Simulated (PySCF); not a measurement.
# methyl propanoate (C₄H₈O₂): electronic excitations at several levels of theory, part 2 of 2

PySCF 2.14.0. Atoms count from 0.

## (6) Excited states and response: PBE0/6-31G*

What the job is given:

```
{"job": {"kind": "uv", "xc": "PBE0", "basis": "6-31G*"}, "charge": 0, "multiplicity": 1}
C      2.249266     0.207410     0.393095
C      1.034828     0.388736    -0.494237
C     -0.241477    -0.077546     0.155225
O     -0.346498    -0.476695     1.285275
O     -1.277740     0.013472    -0.689081
C     -2.534358    -0.382541    -0.170884
H      2.123326     0.743212     1.344667
H      2.405197    -0.853148     0.638178
H      3.155869     0.584412    -0.101407
H      0.886569     1.446110    -0.772761
H      1.134897    -0.146669    -1.452644
H     -2.504450    -1.423528     0.183527
H     -2.831563     0.258348     0.672989
H     -3.253867    -0.281574    -0.991941
```

Level: TDDFT PBE0/6-31G*, vertical, gas phase, core orbitals frozen in the response.

Standard output:

```text
coarse grid: 11480 points
cycle   1  E = -307.2513453131  dE =  7.740e-01  |g| = 8.639e-01  |ddm| = 3.346e+00
cycle   2  E = -306.9534140222  dE =  2.979e-01  |g| = 1.521e+00  |ddm| = 1.801e+00
cycle   3  E = -307.3867958447  dE = -4.334e-01  |g| = 2.547e-01  |ddm| = 1.307e+00
cycle   4  E = -307.3992004215  dE = -1.240e-02  |g| = 7.054e-02  |ddm| = 2.369e-01
cycle   5  E = -307.4000076983  dE = -8.073e-04  |g| = 2.127e-02  |ddm| = 5.498e-02
cycle   6  E = -307.4001106106  dE = -1.029e-04  |g| = 4.130e-03  |ddm| = 2.000e-02
cycle   7  E = -307.4001143557  dE = -3.745e-06  |g| = 1.000e-03  |ddm| = 4.010e-03
final grid: 110224 points
cycle   8  E = -307.3461847258  dE = -9.708e-06  |g| = 1.166e-02  |ddm| = 2.045e-02
cycle   9  E = -307.3461510957  dE =  3.363e-05  |g| = 1.771e-02  |ddm| = 2.126e-02
cycle  10  E = -307.3462123587  dE = -6.126e-05  |g| = 2.284e-03  |ddm| = 1.301e-02
cycle  11  E = -307.3462133689  dE = -1.010e-06  |g| = 3.682e-04  |ddm| = 1.712e-03
cycle  12  E = -307.3462133947  dE = -2.581e-08  |g| = 1.004e-04  |ddm| = 3.438e-04
cycle  13  E = -307.3462133967  dE = -1.972e-09  |g| = 2.039e-05  |ddm| = 9.165e-05
cycle  14  E = -307.3462133968  dE = -9.356e-11  |g| = 4.834e-06  |ddm| = 2.265e-05
converged SCF energy = -307.3462133968

Static polarisability (au): isotropic 47.363, principal 37.742 46.609 57.738

Singlet excitations
state   eV       nm        f      main configurations
  1   5.9855    207.1   0.00108   H->L 0.99
  2   8.2324    150.6   0.09571   H-1->L 0.91
  3   8.7270    142.1   0.00003   H-3->L 0.95
  4   9.2304    134.3   0.05688   H-2->L 0.82, H->L+1 0.10
  5   9.4118    131.7   0.08269   H->L+1 0.88, H-2->L 0.09
  6   9.6802    128.1   0.00244   H-4->L 0.93
  7   9.7709    126.9   0.00365   H-5->L 0.91
  8  10.1156    122.6   0.05819   H->L+2 0.72, H-6->L 0.22
  9  10.1673    121.9   0.01724   H-1->L+1 0.78, H-1->L+2 0.15
 10  10.2611    120.8   0.03466   H->L+3 0.84

Triplet excitations (Tamm-Dancoff, eV): 5.3991 6.1748 8.0561 8.1523
```

It took 11 s on 1 thread, shared host.

This run: HOMO -7.64 eV, LUMO 0.77 eV; lowest singlet 5.99 eV.

## (7) TDDFT and polarisability: PBE0/def2-SVP

The job, as its differences from that of step 6:

```diff
@@ -1,2 +1,2 @@
-{"job": {"kind": "uv", "xc": "PBE0", "basis": "6-31G*"}, "charge": 0, "multiplicity": 1}
+{"job": {"kind": "uv", "xc": "PBE0", "basis": "def2-SVP"}, "charge": 0, "multiplicity": 1}
 C      2.249266     0.207410     0.393095
```

With the program's defaults for keys left out, this is: TDDFT PBE0/def2-SVP, vertical, gas phase, core orbitals frozen in the response.

Standard output:

```text
coarse grid: 11480 points
cycle   1  E = -306.9261475391  dE =  7.352e-01  |g| = 8.566e-01  |ddm| = 3.714e+00
cycle   2  E = -306.6174383207  dE =  3.087e-01  |g| = 1.534e+00  |ddm| = 2.305e+00
cycle   3  E = -307.0588847239  dE = -4.414e-01  |g| = 2.501e-01  |ddm| = 1.673e+00
cycle   4  E = -307.0706232822  dE = -1.174e-02  |g| = 7.322e-02  |ddm| = 2.659e-01
cycle   5  E = -307.0715081395  dE = -8.849e-04  |g| = 1.986e-02  |ddm| = 5.929e-02
cycle   6  E = -307.0715982691  dE = -9.013e-05  |g| = 4.400e-03  |ddm| = 2.025e-02
cycle   7  E = -307.0716025767  dE = -4.308e-06  |g| = 9.451e-04  |ddm| = 4.443e-03
final grid: 110224 points
cycle   8  E = -307.1270223590  dE = -1.474e-05  |g| = 1.214e-02  |ddm| = 2.675e-02
cycle   9  E = -307.1269842904  dE =  3.807e-05  |g| = 1.864e-02  |ddm| = 2.580e-02
cycle  10  E = -307.1270513785  dE = -6.709e-05  |g| = 2.290e-03  |ddm| = 1.656e-02
cycle  11  E = -307.1270523910  dE = -1.012e-06  |g| = 3.535e-04  |ddm| = 1.957e-03
cycle  12  E = -307.1270524140  dE = -2.302e-08  |g| = 1.101e-04  |ddm| = 3.730e-04
cycle  13  E = -307.1270524165  dE = -2.512e-09  |g| = 1.637e-05  |ddm| = 1.135e-04
cycle  14  E = -307.1270524166  dE = -5.889e-11  |g| = 4.273e-06  |ddm| = 2.172e-05
converged SCF energy = -307.1270524166

Static polarisability (au): isotropic 48.249, principal 38.753 47.251 58.744

Singlet excitations
state   eV       nm        f      main configurations
  1   6.0042    206.5   0.00128   H->L 0.99
  2   8.2158    150.9   0.09332   H-1->L 0.89
  3   8.5717    144.6   0.03543   H->L+1 0.98
  4   8.6748    142.9   0.00008   H-3->L 0.95
  5   9.0994    136.3   0.09035   H-2->L 0.78, H->L+2 0.18
  6   9.3523    132.6   0.01905   H-1->L+1 0.91
  7   9.3969    131.9   0.01284   H->L+2 0.75, H-2->L 0.13
  8   9.5801    129.4   0.00341   H-4->L 0.95
  9   9.7298    127.4   0.00288   H-5->L 0.92
 10   9.9412    124.7   0.01123   H->L+3 0.87

Triplet excitations (Tamm-Dancoff, eV): 5.4098 6.1807 8.0107 8.1101
```

It took 13 s on 1 thread, shared host.

This run: HOMO -7.82 eV, LUMO 0.59 eV; lowest singlet 6.00 eV.

## (8) TDDFT and polarisability: PBE0/def2-TZVP

The job, as its differences from that of step 7:

```diff
@@ -1,2 +1,2 @@
-{"job": {"kind": "uv", "xc": "PBE0", "basis": "def2-SVP"}, "charge": 0, "multiplicity": 1}
+{"job": {"kind": "uv", "xc": "PBE0", "basis": "def2-TZVP"}, "charge": 0, "multiplicity": 1}
 C      2.249266     0.207410     0.393095
```

With the program's defaults for keys left out, this is: TDDFT PBE0/def2-TZVP, vertical, gas phase, core orbitals frozen in the response.

Standard output:

```text
coarse grid: 11480 points
cycle   1  E = -307.3336214779  dE =  7.654e-01  |g| = 8.880e-01  |ddm| = 2.649e+00
cycle   2  E = -307.0149140351  dE =  3.187e-01  |g| = 1.594e+00  |ddm| = 1.986e+00
cycle   3  E = -307.4680575278  dE = -4.531e-01  |g| = 2.598e-01  |ddm| = 1.507e+00
cycle   4  E = -307.4799530338  dE = -1.190e-02  |g| = 8.342e-02  |ddm| = 2.242e-01
cycle   5  E = -307.4809930515  dE = -1.040e-03  |g| = 2.390e-02  |ddm| = 5.659e-02
cycle   6  E = -307.4811137128  dE = -1.207e-04  |g| = 5.100e-03  |ddm| = 1.637e-02
cycle   7  E = -307.4811192210  dE = -5.508e-06  |g| = 1.002e-03  |ddm| = 4.068e-03
final grid: 110224 points
cycle   8  E = -307.4718434801  dE = -5.184e-05  |g| = 1.236e-02  |ddm| = 5.270e-02
cycle   9  E = -307.4718063420  dE =  3.714e-05  |g| = 1.895e-02  |ddm| = 1.683e-02
cycle  10  E = -307.4718706804  dE = -6.434e-05  |g| = 2.300e-03  |ddm| = 1.115e-02
cycle  11  E = -307.4718716072  dE = -9.268e-07  |g| = 5.004e-04  |ddm| = 1.586e-03
cycle  12  E = -307.4718716425  dE = -3.530e-08  |g| = 2.234e-04  |ddm| = 4.625e-04
cycle  13  E = -307.4718716524  dE = -9.945e-09  |g| = 2.579e-05  |ddm| = 1.548e-04
cycle  14  E = -307.4718716525  dE = -1.345e-10  |g| = 6.890e-06  |ddm| = 2.540e-05
converged SCF energy = -307.4718716525

Static polarisability (au): isotropic 55.250, principal 44.623 53.931 67.197

Singlet excitations
state   eV       nm        f      main configurations
  1   5.9831    207.2   0.00095   H->L 0.98
  2   7.8802    157.3   0.01733   H->L+1 0.94
  3   8.0620    153.8   0.10482   H-1->L 0.86
  4   8.6325    143.6   0.00072   H-3->L 0.91
  5   8.6516    143.3   0.01356   H-1->L+1 0.89
  6   8.7991    140.9   0.02554   H->L+2 0.78, H-2->L 0.20
  7   8.9655    138.3   0.05420   H-2->L 0.49, H->L+3 0.35, H->L+2 0.12
  8   9.2194    134.5   0.01558   H->L+3 0.61, H-2->L 0.24
  9   9.4358    131.4   0.02068   H-1->L+2 0.62, H-4->L 0.23
 10   9.4543    131.1   0.01934   H-4->L 0.68, H-1->L+2 0.25

Triplet excitations (Tamm-Dancoff, eV): 5.4185 6.1972 7.7494 7.9195
```

Run time: 32 s. Hardware: 1 thread, shared host.

In short: HOMO -7.94 eV, LUMO 0.41 eV; lowest singlet 5.98 eV.

## (9) Comparing the runs: electronic excitations

Excitations and ground-state properties, with basis size and wall time:

| run | lowest singlet (eV) | brightest (eV) | f | gap (eV) | α (Å³) | μ (D) | functions | time |
| --- | --- | --- | --- | --- | --- | --- | --- | --- |
| CAM-B3LYP/def2-SVPD | 6.01 | 8.23 | 0.121 | 10.76 | 8.44 | 1.82 | 190 | 1.7 min |
| wB97X-D/def2-SVPD | 6.03 | 8.27 | 0.137 | 12.16 | 8.42 | 1.82 | 190 | 99 s |
| LC-wPBE/def2-SVPD | 6.02 | 8.50 | 0.141 | 13.13 | 8.25 | 1.82 | 190 | 1.8 min |
| PBE0/6-31G* | 5.99 | 8.23 | 0.096 | 8.41 | 7.02 | 1.68 | 100 | 11 s |
| PBE0/def2-SVP | 6.00 | 8.22 | 0.093 | 8.42 | 7.15 | 1.67 | 124 | 13 s |
| PBE0/def2-TZVP | 5.98 | 8.06 | 0.105 | 8.36 | 8.19 | 1.79 | 234 | 32 s |

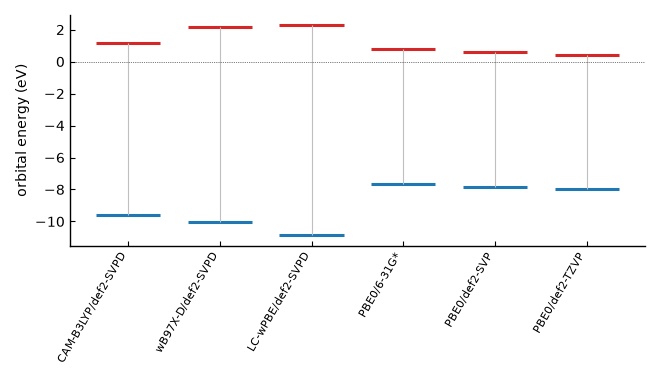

HOMO (blue) and LUMO (red) run by run.

Measured dipole: 1.70 D (unstated (gas or solution; conformer average); Muller, Mokrushina, Arlt, J. Chem. Eng. Data 57 (2012) 1231, supporting information).

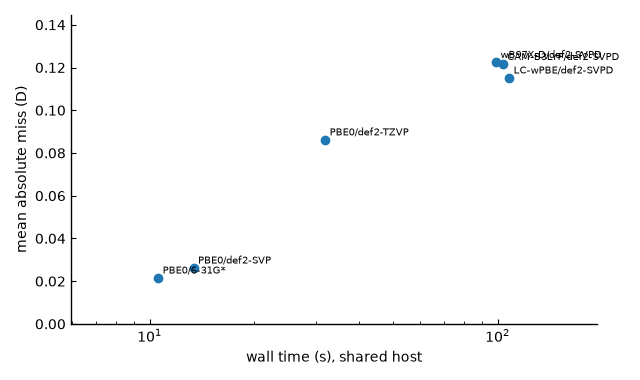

Cost against miss for the measured dipole.

## (10) Outcome

What follows sums up all 2 parts.

| quantity | value |
| --- | --- |
| point group | C1 |
| rotational constants (main isotopes) | 9.61, 2.16, 1.83 GHz |
| lowest singlet (CAM-B3LYP/def2-SVPD) | 6.01 eV (206 nm), f = 0.001 |
| brightest single state of those computed | state 3, 8.23 eV, f = 0.121 |
| lowest triplet | 5.48 eV |
| vertical ionisation energy (ΔSCF) | 10.49 eV |
| range of the lowest singlet | 5.98 to 6.03 eV |

In words: Single values in the summary come from the first run of each kind that ended normally (CAM-B3LYP/def2-SVPD), which need not be the best level. Relaxing lowered the energy by 0.079 eV in 9 steps; the close pair that moved most is C2–O4, from 1.364 to 1.340 Å. No frequency check was run at this level, so the end point may be a saddle. The lowest singlet, at 6.01 eV, is HOMO→LUMO+1 0.93 and is dark; of the 10 states computed, the strongest absorption comes from state 3 at 8.23 eV (the last state computed is bright too, and its partners may lie past the list). The lowest triplet lies 0.53 eV below the lowest singlet (triplets in Tamm-Dancoff, singlets in full TDDFT). The orbital energy would give 9.57 eV for ionisation, ΔSCF gives 10.49 eV. The dipole moment, 1.82 D, compares with 1.70 D measured (one conformer here). The lowest singlet runs from 5.98 eV (PBE0/def2-TZVP) to 6.03 eV (wB97X-D/def2-SVPD), while the orbital gap spans 8.36 to 13.13 eV. The lowest state need not be the same one in every run. For the measured dipole, PBE0/6-31G* misses least (0.02 D, 11 s) and wB97X-D/def2-SVPD most (0.12 D, 99 s). One molecule ranks no method: errors cancel, and vibration and temperature are missing from all runs.
